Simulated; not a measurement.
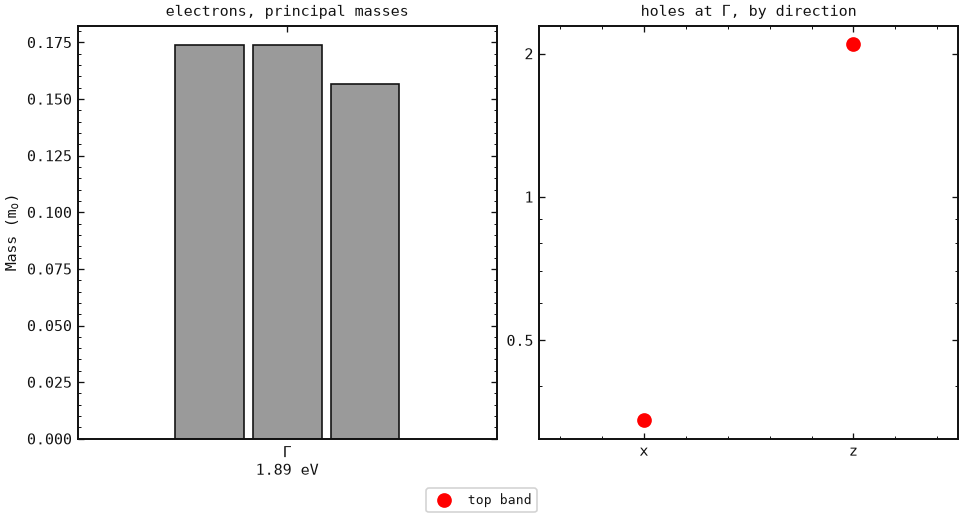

Effective masses at the band extrema of wurtzite GaN, space group P6_3mc, 4 atoms in the cell, in a cell relaxed beforehand (a = 3.183 Å, c = 5.185 Å (hexagonal axes)), in units of the free-electron mass, from finite differences of the levels. Left, the three principal masses of each conduction valley, with its energy above the valence top; right, the masses of the band at the valence top. Each mass comes from the mean inverse mass of a pair of spin states, which spin-orbit coupling splits away from the extremum where the crystal has no centre of inversion.

Computed with an electronic-structure code: PBEsol, all-electron LAPW, spin-orbit coupling, no magnetisation, 8×8×4 k mesh, fixed occupations.

### What are the masses of the lowest valley?

It lies at Γ, 1.89 eV above the valence top, with one mass of 0.157 and two of 0.174. Its 1 equivalent valley gives a density-of-states mass N^(2/3) (m1 m2 m3)^(1/3) = 0.168.

### How do the hole masses depend on direction?

Along x (in the plane) 0.34; along z (along c) 2.09.

Not shown: a further valence band at Γ, 0.005 eV under the top.

LDA, GGA and most meta-GGA functionals understate gaps. An understated gap makes light masses too light.

A run of the calculation behind this (4 atoms in its input) took 81 s of wall time on 2 threads of Arm Neoverse V1, with a peak memory of 0.73 GiB. Launch command: `dft run input.yaml --threads 2 --pin off --max-ram 5120MiB --backend cpu --events-out ev --progress --plain --runs-dir out`. The host was shared with other jobs. The program was a development build.
